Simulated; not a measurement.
# Density of states and valence spectrum of 1T-MoS₂ trilayer

1T-MoS₂ trilayer; a = 3.171 Å in the plane. An LDA calculation by the program (a plane-wave cutoff of 420 eV and 12 × 12 × 1 k-points). Each shell's density of states is weighted with its atomic cross section and its angular factor (linearly polarised light, analyser at 0°) and broadened (Gaussian of 0.45 eV, Lorentzian of 0.2 eV growing by 0.03 eV per eV of depth). Atoms further below the surface count less.

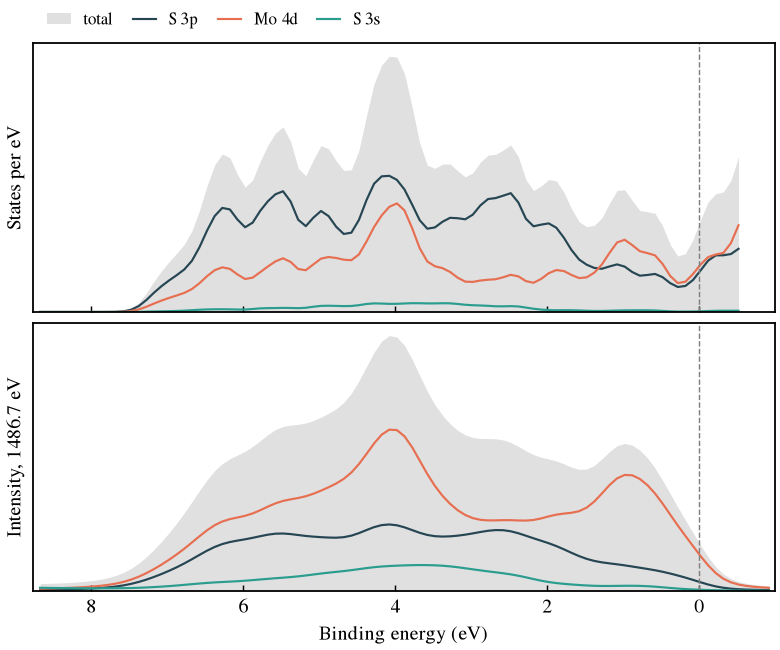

Of the filled states in the plot 59 % are S 3p, but they give 30 % of the intensity that these states yield at 1486.7 eV, since their cross section per electron is small. In the plot the spectrum peaks at 1.0 eV (Mo 4d, 78 %) and 4.1 eV (Mo 4d, 63 %). Another strong line lies outside the plot: S 3s at 13.2 eV.

Kohn–Sham levels stand in for ionisation energies here, which is an approximation. This form is metastable: the sheets' stable form is the 1H one, and the 1T form distorts in a doubled cell.

Run time: 18 s on 4 threads of Arm Neoverse V1, shared host (SCF, states at listed k-points, fields at the nuclei and DOS, LDA, MoS2, 9 atoms, k-mesh 12×12×1, cutoff 420 eV).
